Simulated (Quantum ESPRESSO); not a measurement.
# How the atoms of SnS₂ vibrate

SnS₂ (space group P6₃mc, No. 186). Drawn are two of the zone-centre modes. The arrows give direction and relative size of each atom's displacement. Modes computed with PBEsol in Quantum ESPRESSO (a plane-wave cutoff of 980 eV and 6 × 6 × 2 k-points), at the computed lattice constants.

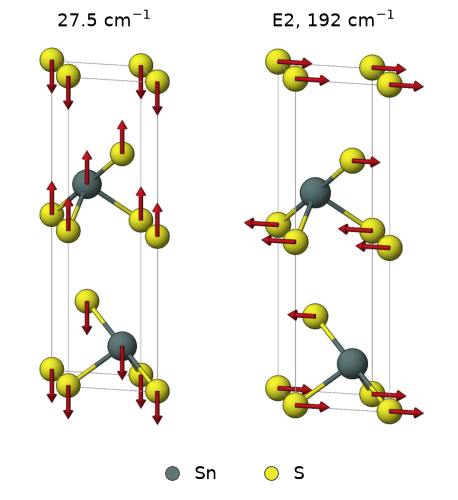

The mode at 27.5 cm⁻¹: Sn has 65 % of the kinetic energy. It absorbs no infrared light. The E2 mode at 192 cm⁻¹ is twofold, so the motion can also point elsewhere; in it S has 99 % of the kinetic energy. It absorbs no infrared light.

This is not the usual form of SnS₂, which has the space group P3̄m1. Its layers are held together partly by dispersion forces, which PBEsol leaves out, so spacings and soft modes between them are uncertain.

Measured cost of this study's runs, whether or not they are used above (PBEsol, SnS2, 6 atoms, k-mesh 6×6×2, cutoff 72 Ry), on shared hosts:

| program | run | hardware | wall time |
| --- | --- | --- | --- |
| Quantum ESPRESSO's pw.x | SCF | 4 MPI ranks of Arm Neoverse V2 | 27 s |
| Quantum ESPRESSO's ph.x | phonons by linear response | 4 MPI ranks of Arm Neoverse V2 | 25 min |
| Quantum ESPRESSO's dynmat.x | zone-centre modes, IR and Raman | 1 thread of Arm Neoverse V2 | 0.47 s |

Each time is that of one step. Some steps read the files of earlier runs, which need not all be listed here.

[This study's Quantum ESPRESSO runs used version 7.5.]
